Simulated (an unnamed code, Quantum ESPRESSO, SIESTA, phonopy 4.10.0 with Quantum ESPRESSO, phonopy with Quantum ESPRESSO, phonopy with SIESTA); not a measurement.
## CsCaH3 (Pm-3m): modes at Γ in several programs

Aim: the zone-centre modes of CsCaH3 (Pm-3m) from the forces on displaced atoms, in more than one program.

Program: Quantum ESPRESSO 7.5. Level of theory: DFT LDA, scalar-relativistic, plane waves, JTH PAW pseudopotentials (first level). Results are calculated unless marked as measured.

### 1. Starting point

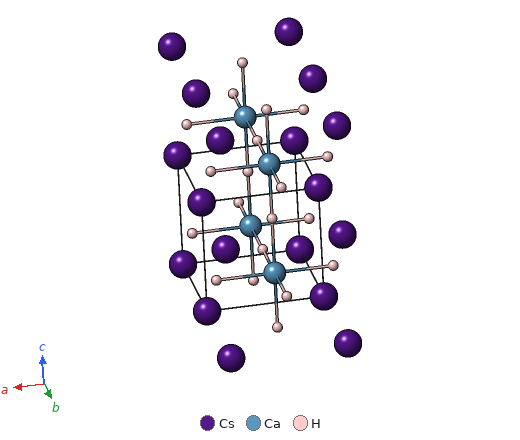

The cell as given, from a free direction (caesium purple, calcium blue, hydrogen pink). 1×2×2 cells are drawn. Some periodic images of atoms are drawn too.

### 2. A first look

A cheap run with smearing and empty bands tells whether the crystal has a gap, which sets the smearing width and the k meshes later on.

This step: DFT LDA, scalar-relativistic, plane waves, PAW; PAW set soft_1 (unnamed code).

input.yaml

```yaml
crystal:
  lattice:
    - [4.621186, 0.0, 0.0]
    - [0.0, 4.621186, 0.0]
    - [0.0, 0.0, 4.621186]
  atoms:
    - { symbol: Cs, position: [0.0, 0.0, 0.0] }
    - { symbol: Ca, position: [0.5, 0.5, 0.5] }
    - { symbol: H, position: [0.5, 0.0, 0.5] }
    - { symbol: H, position: [0.0, 0.5, 0.5] }
    - { symbol: H, position: [0.5, 0.5, 0.0] }
kpoints:
  mp_grid: { grid: [4, 4, 4] }
hamiltonian:
  xc: lda
  pseudopotentials: { kind: paw, paw: { folder: soft_1 }, xc_functional: pbe }
scf:
  occupations: { method: gaussian, width: 0.1 }
output:
  forces: true
  stress: true
  eigenvalues: true
```

Command:

```console
> dft run input.yaml --threads 4 --pin off --max-ram 9216MiB --backend cpu --events-out ev --progress --plain --runs-dir out
```

Numbers of over 12 decimals in the logs are rounded to 6 here.

What it wrote:

```text
Engine: dft, aarch64-unknown-linux-gnu
Pseudopotentials: kind: paw
Pseudopotential: Cs, paw, valence charge 9, recommended cutoff 420 eV (normal), soft_1/Cs.paw
Pseudopotential: Ca, paw, valence charge 10, recommended cutoff 420 eV (normal), soft_1/Ca.paw
Pseudopotential: H, paw, valence charge 1, recommended cutoff 420 eV (normal), soft_1/H.paw
Functional definition: SPW92
  exchange = slater_x
  correlation = pw_c
Crystal: 5 atoms, lattice volume = 98.687 Å³
Basis set: ecut = 420 eV, 1935 PW (Γ)
Bands: 16, of which v1, the nominal top of the filled ones, is band 11 counted from 1 (10 counted from 0)
Symmetry: 48 space group operations
Space group: Pm-3m (ITA 221), of the structure as read, at distance tolerance 4.6e-5 Å
k-points: 10 of 64
Non-local potential: Cs, projectors of the file, l = 0: 3, l = 1: 2, l = 2: 2, l = 3: 2
Non-local potential: Ca, projectors of the file, l = 0: 3, l = 1: 2, l = 2: 2
[...]
Σ components = -7326.657950   (vs F -7326.657950, Δ=0.00e0)
--- Forces (eV/Å), atoms counted from 1 ---
  atom   1  Cs    -0.00000000    -0.00000000    -0.00000000
  atom   2  Ca     0.00000000     0.00000000    -0.00000000
  atom   3  H      0.00000000    -0.00000000    -0.00000000
  atom   4  H      0.00000000    -0.00000000     0.00000000
  atom   5  H      0.00000000    -0.00000000     0.00000000
  max |Σ_I F_I| component: 2.43e-30 eV/Å
--- Stress (GPa, compression-positive) ---
       -2.365142       0.000000       0.000000
        0.000000      -2.365142       0.000000
       -0.000000      -0.000000      -2.365142
  P = ⅓ Tr σ = -2.3651 GPa (-23.651 kbar)
--- Band table (eV; the first three rows and the last of 10) ---
  k-point 0: bands = [... 7 lower, -4.0464, 0.0016, 2.1404, 2.1404, 8.1743, 8.1743, 8.1743, 9.1224]
  k-point 1: bands = [... 7 lower, -4.0293, 0.5966, 2.2649, 2.2686, 7.9976, 7.9976, 8.2023, 8.3300]
  k-point 2: bands = [... 7 lower, -4.0120, 1.5733, 1.9238, 2.4126, 7.5127, 7.9482, 7.9482, 8.2013]
  k-point 9: bands = [... 7 lower, -4.3466, 2.2055, 2.2055, 2.2055, 7.2694, 7.2694, 7.2694, 7.5734]
[key lines of the parts left out:]
SCF converged after 7 iterations
Free energy (F): -7326.657950 eV
Fermi energy:    4.214875 eV
```

It took 0.53 s on 4 threads of Arm Neoverse V1, shared host; peak memory 0.32 GiB; 1.5 s of CPU time.

Numbers from this step:

```
pressure          : -2.365 GPa
gap on the k-mesh : 2.809 eV
volume per atom   : 19.74 Å³
```

A gap of 2.8 eV opens on this mesh, so the crystal is taken as an insulator; the start stands at -2.4 GPa.

### 3. Relaxing the cell, Quantum ESPRESSO LDA

A level has its own equilibrium cell, which is sought here; levels that aren't relaxed below take the first one's cell. Plane waves with JTH PAW potentials: the basis doesn't move with the atoms and converges with the cutoff.

This step: DFT LDA, scalar-relativistic, plane waves, JTH PAW pseudopotentials (Quantum ESPRESSO 7.5).

relax.py

```python
import os
import numpy as np
from ase.io import read, write
from ase.calculators.espresso import Espresso, EspressoProfile
from ase.constraints import FixSymmetry
from ase.optimize import BFGS
from ase.filters import FrechetCellFilter

def calculator(label):
    return Espresso(profile=EspressoProfile(command='mpirun -n 4 pw.x -nk 4', pseudo_dir=os.path.abspath('pseudo')), directory=label,
                    pseudopotentials={'Cs': 'Cs.upf', 'Ca': 'Ca.upf', 'H': 'H.upf'}, kpts=(4, 4, 4),
                    input_data=dict(ecutwfc=54.0, ecutrho=270.0, occupations='smearing', smearing='gaussian', degauss=0.002, conv_thr=1e-10,
                                    mixing_beta=0.7, electron_maxstep=200, tprnfor=True, tstress=True, disk_io='none'))

atoms = read('POSCAR')
atoms.set_constraint(FixSymmetry(atoms, symprec=1e-3))
atoms.calc = calculator('relax')
opt = BFGS(FrechetCellFilter(atoms), trajectory='relax.traj')
if not opt.run(fmax=0.002, steps=80):
    raise RuntimeError('relaxation not converged')
print('cell', atoms.cell.cellpar().round(4), 'volume per atom', round(atoms.get_volume() / len(atoms), 4))
```

POSCAR

```
Cs Ca H 
 1.0000000000000000
     4.6211859999999998    0.0000000000000000    0.0000000000000000
     0.0000000000000000    4.6211859999999998    0.0000000000000000
     0.0000000000000000    0.0000000000000000    4.6211859999999998
 Cs  Ca  H  
   1   1   3
Direct
  0.0000000000000000  0.0000000000000000  0.0000000000000000
  0.5000000000000000  0.5000000000000000  0.5000000000000000
  0.5000000000000000  0.0000000000000000  0.5000000000000000
  0.0000000000000000  0.5000000000000000  0.5000000000000000
  0.5000000000000000  0.5000000000000000  0.0000000000000000
```

Command:

```console
> python relax.py
```

What it wrote:

```text
[clock times left out]
Step          Energy          fmax
BFGS:    0    -7309.671801        0.296676
BFGS:    1    -7309.675347        0.289759
BFGS:    2    -7309.741120        0.024488
BFGS:    3    -7309.742136        0.002294
BFGS:    4    -7309.742085        0.000016
cell [ 4.4675  4.4675  4.4675 90.     90.     90.    ] volume per atom 17.8329
```

Relaxation path:

```tsv
step	energy less that of the first step (eV)	volume (Å³)
1	0.0000	98.69
2	-0.0035	98.44
3	-0.0693	88.49
4	-0.0703	89.23
5	-0.0703	89.16
```

```tsv
conventional cell, symmetrised	before	after	change
a (Å)	4.621	4.467	-3.3 %
b (Å)	4.621	4.467	-3.3 %
c (Å)	4.621	4.467	-3.3 %
volume (Å³/atom)	19.74	17.83	-9.6 %
```

The relaxed structure:

```cif
data_structure
_symmetry_space_group_name_H-M 'P 1'
_symmetry_Int_Tables_number 1
_cell_length_a 4.4675
_cell_length_b 4.4675
_cell_length_c 4.4675
_cell_angle_alpha 90.000
_cell_angle_beta 90.000
_cell_angle_gamma 90.000
_cell_volume 89.16
loop_
_atom_site_label
_atom_site_type_symbol
_atom_site_fract_x
_atom_site_fract_y
_atom_site_fract_z
_atom_site_occupancy
Cs1 Cs 0.00000 0.00000 0.00000 1
Ca2 Ca 0.50000 0.50000 0.50000 1
H3 H 0.50000 0.00000 0.50000 1
H4 H 0.00000 0.50000 0.50000 1
H5 H 0.50000 0.50000 0.00000 1
```

Worked out from the results:

| Item | Value |
| --- | --- |
| volume per atom | 17.83 Å³ |

The cutoff is raised for this step, since the stress converges more slowly than the forces and a low one would shrink the cell.

### 4. Displaced cells, Quantum ESPRESSO LDA (own cell)

At the zone centre all cells move alike, so single atoms of the unit cell are moved, by 0.02 Å along the few directions that symmetry leaves unlike.

forces.py

```python
import os
import numpy as np
from ase.io import read, write
from ase.calculators.espresso import Espresso, EspressoProfile
from glob import glob

def calculator(label):
    return Espresso(profile=EspressoProfile(command='mpirun -n 4 pw.x -nk 4', pseudo_dir=os.path.abspath('pseudo')), directory=label,
                    pseudopotentials={'Cs': 'Cs.upf', 'Ca': 'Ca.upf', 'H': 'H.upf'}, kpts=(4, 4, 4),
                    input_data=dict(ecutwfc=40.0, ecutrho=200.0, occupations='smearing', smearing='gaussian', degauss=0.002, conv_thr=1e-10,
                                    mixing_beta=0.7, electron_maxstep=200, tprnfor=True, tstress=False, disk_io='none'))

forces = []
for name in sorted(glob('POSCAR-*')):
    atoms = read(name, format='vasp')
    atoms.calc = calculator(name.replace('POSCAR', 'disp'))
    forces.append(atoms.get_forces())
    print(name, 'energy', round(atoms.get_potential_energy(), 6), 'eV  largest force', round(float(abs(forces[-1]).max()), 5), 'eV/A', flush=True)
np.save('forces.npy', np.array(forces))
```

POSCAR

```
Cs Ca H 
 1.0000000000000000
     4.4674916000000016    0.0000000000000000    0.0000000000000000
     0.0000000000000000    4.4674916000000016    0.0000000000000000
     0.0000000000000000    0.0000000000000000    4.4674916000000016
 Cs  Ca  H  
   1   1   3
Direct
  0.0000000000000000  0.0000000000000000  0.0000000000000000
  0.4999999999999999  0.4999999999999999  0.4999999999999999
  0.4999999999999999  0.0000000000000000  0.4999999999999999
  0.0000000000000000  0.4999999999999999  0.4999999999999999
  0.4999999999999999  0.4999999999999999  0.0000000000000000
```

displace.py

```python
import phonopy
from phonopy.interface.calculator import read_crystal_structure, write_supercells_with_displacements

cell, info = read_crystal_structure('POSCAR', interface_mode='vasp')
ph = phonopy.Phonopy(cell, supercell_matrix=[1, 1, 1], primitive_matrix='P')
ph.generate_displacements(distance=0.02)
write_supercells_with_displacements('vasp', ph.supercell, ph.supercells_with_displacements)
ph.save('phonopy_disp.yaml')
print(len(ph.supercells_with_displacements), 'displaced supercells of', len(ph.supercell), 'atoms')
```

Command:

```console
> python displace.py
> python forces.py
```

What it wrote:

```text
POSCAR-001 energy -7309.680047 eV  largest force 0.03779 eV/A
POSCAR-002 energy -7309.67936 eV  largest force 0.10651 eV/A
POSCAR-003 energy -7309.679903 eV  largest force 0.06321 eV/A
```

The largest force components lie between 0.038 and 0.11 eV/Å. The forces are taken at 40 Ry, well under the cutoff of the relaxation, so they carry a larger basis error.

### 5. Force constants by phonopy, Quantum ESPRESSO LDA (own cell)

Forces over shifts give the constants, symmetry fills in the rest, and the drift of the forces is removed so that the acoustic modes vanish at Γ.

phonons.py

```python
import numpy as np
import phonopy

ph = phonopy.load('phonopy_disp.yaml', produce_fc=False, is_nac=False)
f = np.load('forces.npy')
ph.forces = f - f.mean(axis=1, keepdims=True)
ph.produce_force_constants()
ph.symmetrize_force_constants()
ph.run_qpoints([[0, 0, 0]])
print('THz', np.round(ph.qpoints.frequencies[0], 3))
ph.set_irreps([0, 0, 0], degeneracy_tolerance=0.05)
ph.show_irreps()
```

Command:

```console
> python phonons.py
```

What it wrote:

```text
THz [-0.    -0.     0.     3.54   3.54   3.54  13.098 13.098 13.098 13.949
 13.949 13.949 33.29  33.29  33.29 ]

-------------------------------
  Irreducible representations
-------------------------------
q-point: [0. 0. 0.]
Point group: m-3m
Point group at q-point: m-3m

Original rotation matrices:

     1         2         3         4         5         6
 --------  --------  --------  --------  --------  --------
  1  0  0  -1  0  0   0 -1  0   0  1  0  -1  0  0   1  0  0
  0  1  0   0 -1  0   1  0  0  -1  0  0   0 -1  0   0  1  0
  0  0  1   0  0 -1   0  0  1   0  0 -1   0  0  1   0  0 -1

     7         8         9        10        11        12
 --------  --------  --------  --------  --------  --------
  0  1  0   0 -1  0   1  0  0  -1  0  0   0 -1  0   0  1  0
 -1  0  0   1  0  0   0 -1  0   0  1  0  -1  0  0   1  0  0
  0  0  1   0  0 -1   0  0 -1   0  0  1   0  0 -1   0  0  1

    13        14        15        16        17        18
 --------  --------  --------  --------  --------  --------
 -1  0  0   1  0  0   0  1  0   0 -1  0   0  0  1   0  0 -1
  0  1  0   0 -1  0   1  0  0  -1  0  0   1  0  0  -1  0  0
  0  0 -1   0  0  1   0  0 -1   0  0  1   0  1  0   0 -1  0

    19        20        21        22        23        24
 --------  --------  --------  --------  --------  --------
  0  0  1   0  0 -1   0  0  1   0  0 -1   0  0  1   0  0 -1
  0 -1  0   0  1  0  -1  0  0   1  0  0   0  1  0   0 -1  0
  1  0  0  -1  0  0   0 -1  0   0  1  0  -1  0  0   1  0  0

    25        26        27        28        29        30
 --------  --------  --------  --------  --------  --------
  0  0 -1   0  0  1   0  0 -1   0  0  1   0  0 -1   0  0  1
  1  0  0  -1  0  0   0 -1  0   0  1  0  -1  0  0   1  0  0
  0 -1  0   0  1  0  -1  0  0   1  0  0   0  1  0   0 -1  0

    31        32        33        34        35        36
 --------  --------  --------  --------  --------  --------
  0  0 -1   0  0  1   0  1  0   0 -1  0   1  0  0  -1  0  0
[...]
37        38        39        40        41        42
 --------  --------  --------  --------  --------  --------
[...]
43        44        45        46        47        48
 --------  --------  --------  --------  --------  --------
[...]
Transformation matrix:

 1.000  0.000  0.000
 0.000  1.000  0.000
 0.000  0.000  1.000

Rotation matrices after transformation matrix:

     E         i        C4        S4       C4^2       sgh
 --------  --------  --------  --------  --------  --------
[...]
C4        S4       C4^2       sgh       C2        sgd
 --------  --------  --------  --------  --------  --------
[...]
C4^2       sgh       C2        sgd       C3        S6
 --------  --------  --------  --------  --------  --------
[...]
C2        sgd       C3        S6        C4        S4
 --------  --------  --------  --------  --------  --------
[...]
C3        S6        C2        sgd       C3        S6
 --------  --------  --------  --------  --------  --------
[...]
C4        S4        C3        S6        C4        S4
 --------  --------  --------  --------  --------  --------
[...]
0  1  0   0 -1  0   0  0  1   0  0 -1   0  0  1   0  0 -1
  1  0  0  -1  0  0   1  0  0  -1  0  0   0 -1  0   0  1  0

    C3        S6        C2        sgd       C3        S6
 --------  --------  --------  --------  --------  --------
  0 -1  0   0  1  0  -1  0  0   1  0  0   0 -1  0   0  1  0
  0  0  1   0  0 -1   0  0  1   0  0 -1   0  0 -1   0  0  1
 -1  0  0   1  0  0   0  1  0   0 -1  0   1  0  0  -1  0  0

    C2        sgd       C3        S6        C4        S4
 --------  --------  --------  --------  --------  --------
 -1  0  0   1  0  0   0  1  0   0 -1  0   1  0  0  -1  0  0
  0  0 -1   0  0  1   0  0 -1   0  0  1   0  0 -1   0  0  1
  0 -1  0   0  1  0  -1  0  0   1  0  0   0  1  0   0 -1  0

Character table:

  1 (  -0.000): T1u
    ( 3,   0.0) ( 3, 180.0) ( 1,   0.0) ( 1, 180.0) ( 1, 180.0) ( 1,   0.0)
    ( 1,   0.0) ( 1, 180.0) ( 1, 180.0) ( 1,   0.0) ( 1, 180.0) ( 1,   0.0)
    ( 1, 180.0) ( 1,   0.0) ( 1, 180.0) ( 1,   0.0) ( 0,   0.0) ( 0,   0.0)
    ( 1, 180.0) ( 1,   0.0) ( 0,   0.0) ( 0,   0.0) ( 1,   0.0) ( 1, 180.0)
    ( 0,   0.0) ( 0,   0.0) ( 1, 180.0) ( 1,   0.0) ( 0,   0.0) ( 0,   0.0)
    ( 1,   0.0) ( 1, 180.0) ( 0,   0.0) ( 0,   0.0) ( 1,   0.0) ( 1, 180.0)
    ( 0,   0.0) ( 0,   0.0) ( 1, 180.0) ( 1,   0.0) ( 0,   0.0) ( 0,   0.0)
    ( 1, 180.0) ( 1,   0.0) ( 0,   0.0) ( 0,   0.0) ( 1,   0.0) ( 1, 180.0)

  4 (   3.540): T1u
    ( 3,   0.0) ( 3, 180.0) ( 1,   0.0) ( 1, 180.0) ( 1, 180.0) ( 1,   0.0)
    ( 1,   0.0) ( 1, 180.0) ( 1, 180.0) ( 1,   0.0) ( 1, 180.0) ( 1,   0.0)
    ( 1, 180.0) ( 1,   0.0) ( 1, 180.0) ( 1,   0.0) ( 0,   0.0) ( 0,   0.0)
    ( 1, 180.0) ( 1,   0.0) ( 0,   0.0) ( 0,   0.0) ( 1,   0.0) ( 1, 180.0)
    ( 0,   0.0) ( 0,   0.0) ( 1, 180.0) ( 1,   0.0) ( 0,   0.0) ( 0,   0.0)
    ( 1,   0.0) ( 1, 180.0) ( 0,   0.0) ( 0,   0.0) ( 1,   0.0) ( 1, 180.0)
    ( 0,   0.0) ( 0,   0.0) ( 1, 180.0) ( 1,   0.0) ( 0,   0.0) ( 0,   0.0)
    ( 1, 180.0) ( 1,   0.0) ( 0,   0.0) ( 0,   0.0) ( 1,   0.0) ( 1, 180.0)

  7 (  13.098): T2u
[...]
10 (  13.949): T1u
[...]
13 (  33.290): T1u
    ( 3,   0.0) ( 3, 180.0) ( 1,   0.0) ( 1, 180.0) ( 1, 180.0) ( 1,   0.0)
    ( 1,   0.0) ( 1, 180.0) ( 1, 180.0) ( 1,   0.0) ( 1, 180.0) ( 1,   0.0)
    ( 1, 180.0) ( 1,   0.0) ( 1, 180.0) ( 1,   0.0) ( 0,   0.0) ( 0,   0.0)
    ( 1, 180.0) ( 1,   0.0) ( 0,   0.0) ( 0,   0.0) ( 1,   0.0) ( 1, 180.0)
    ( 0,   0.0) ( 0,   0.0) ( 1, 180.0) ( 1,   0.0) ( 0,   0.0) ( 0,   0.0)
    ( 1,   0.0) ( 1, 180.0) ( 0,   0.0) ( 0,   0.0) ( 1,   0.0) ( 1, 180.0)
    ( 0,   0.0) ( 0,   0.0) ( 1, 180.0) ( 1,   0.0) ( 0,   0.0) ( 0,   0.0)
    ( 1, 180.0) ( 1,   0.0) ( 0,   0.0) ( 0,   0.0) ( 1,   0.0) ( 1, 180.0)
```

Numbers from this step:

```yaml
highest_optical_zone_centre_mode_no_lo_to_term: 1110 cm⁻¹
lowest_optical_zone_centre_mode: 118.1 cm⁻¹
```

No LO-TO term; unit eigenvectors of the mass-weighted matrix. Modes at Γ, with each element's share of the kinetic energy:

```tsv
mode	frequency (cm⁻¹)	symmetry	Cs %	Ca %	H %
1	0.0	T1u	76	23	2
2	0.0	T1u	76	23	2
3	0.0	T1u	76	23	2
4	118.1	T1u	24	73	2
5	118.1	T1u	24	73	2
6	118.1	T1u	24	73	2
7	436.9	T2u	0	0	100
8	436.9	T2u	0	0	100
9	436.9	T2u	0	0	100
10	465.3	T1u	0	2	98
11	465.3	T1u	0	2	98
12	465.3	T1u	0	2	98
13	1110.5	T1u	0	2	98
14	1110.5	T1u	0	2	98
15	1110.5	T1u	0	2	98
```

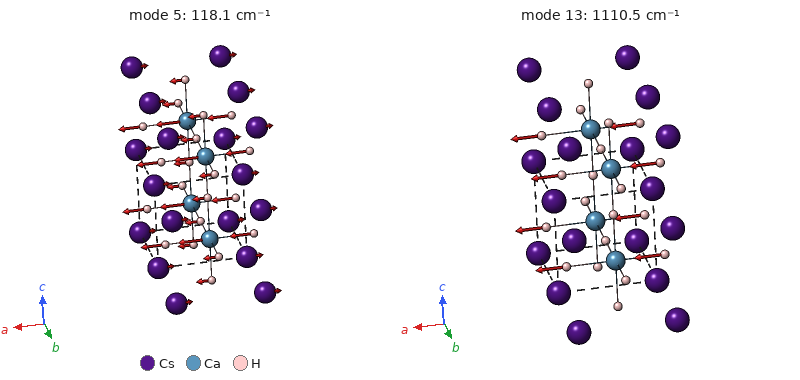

Displacement patterns of modes 5 and 13 at Γ; arrows are exaggerated. 1×2×2 cells are drawn. Some periodic images of atoms are drawn too.

The lowest optical mode at Γ lies at 118 cm⁻¹.

### 6. The level's own cell, SIESTA LDA DZP

A level has its own equilibrium cell, which is sought here; levels that aren't relaxed below take the first one's cell. Strictly confined atomic orbitals (DZP) keep the basis small; forces then carry an error of the basis and a ripple from the real-space grid.

This step: DFT LDA, numerical atomic orbitals (DZP), PseudoDojo norm-conserving pseudopotentials converted to PSML (SIESTA 5.4.2).

relax.py

```python
import os
import numpy as np
from ase.io import read, write
from ase.units import Rydberg
from ase.calculators.siesta import Siesta
from ase.calculators.siesta.parameters import Species
from ase.constraints import FixSymmetry
from ase.optimize import BFGS
from ase.filters import FrechetCellFilter

def calculator(label):
    return Siesta(label='siesta', directory=label, command='mpirun -n 4 siesta < PREFIX.fdf > PREFIX.out', xc='PW92', basis_set='DZP',
                  energy_shift=0.02 * Rydberg, mesh_cutoff=800 * Rydberg, spin='non-polarized', pseudo_path=os.path.abspath('pseudo'), symlink_pseudos=True,
                  species=[Species(symbol=e, basis_set='DZP', pseudopotential=e + '.psml') for e in ['Cs', 'Ca', 'H']],
                  fdf_arguments={'kgrid.MonkhorstPack': ['4 0 0 0.0', '0 4 0 0.0', '0 0 4 0.0'], 'SCF.DM.Tolerance': 1e-6, 'MaxSCFIterations': 200, 'SCF.MustConverge': True,
                                 'ElectronicTemperature': '0.01 eV', 'SCF.Mixer.Weight': 0.2, 'SCF.Mixer.History': 8, 'Diag.ParallelOverK': True,
                                 'Grid.CellSampling': ['0.5 0.5 0.0', '0.5 0.0 0.5', '0.0 0.5 0.5']})

atoms = read('POSCAR')
atoms.set_constraint(FixSymmetry(atoms, symprec=1e-3))
atoms.calc = calculator('relax')
opt = BFGS(FrechetCellFilter(atoms), trajectory='relax.traj')
if not opt.run(fmax=0.002, steps=80):
    raise RuntimeError('relaxation not converged')
print('cell', atoms.cell.cellpar().round(4), 'volume per atom', round(atoms.get_volume() / len(atoms), 4))
```

POSCAR is that of step 4.

Command:

```console
> python relax.py
```

What it wrote:

```text
[clock times left out]
Step          Energy          fmax
BFGS:    0    -1735.276862        0.137924
BFGS:    1    -1735.277662        0.133298
BFGS:    2    -1735.288942        0.002195
BFGS:    3    -1735.288944        0.000224
cell [ 4.5211  4.5211  4.5211 90.     90.     90.    ] volume per atom 18.4831
```

Relaxation path:

```tsv
step	energy less that of the first step (eV)	volume (Å³)
1	0.0000	89.16
2	-0.0008	89.27
3	-0.0121	92.36
4	-0.0121	92.42
```

```tsv
conventional cell, symmetrised	before	after	change
a (Å)	4.467	4.521	+1.2 %
b (Å)	4.467	4.521	+1.2 %
c (Å)	4.467	4.521	+1.2 %
volume (Å³/atom)	17.83	18.48	+3.6 %
```

Final coordinates:

```
CELL_PARAMETERS angstrom
4.52114 0.00000 0.00000
0.00000 4.52114 0.00000
0.00000 0.00000 4.52114
ATOMIC_POSITIONS crystal
Cs 0.00000 0.00000 0.00000
Ca 0.50000 0.50000 0.50000
H 0.50000 0.00000 0.50000
H 0.00000 0.50000 0.50000
H 0.50000 0.50000 0.00000
```

Numbers from this step:

* volume per atom: 18.48 Å³

Its volume is 3.6 % above that of the first level.

(Continued in part 2 of 2.)

[Host names and launcher messages were left out of these logs when they were recorded.]

[Logs are printed without paths, hosts, clocks, repeated set-up lines and the standing remarks that a program may print on its own settings, such as how far it seeks lower states.]

[Hosts, paths, dates, database ids (printed as entryN), source tags and the programs' standing remarks are cut or masked in the printed files.]
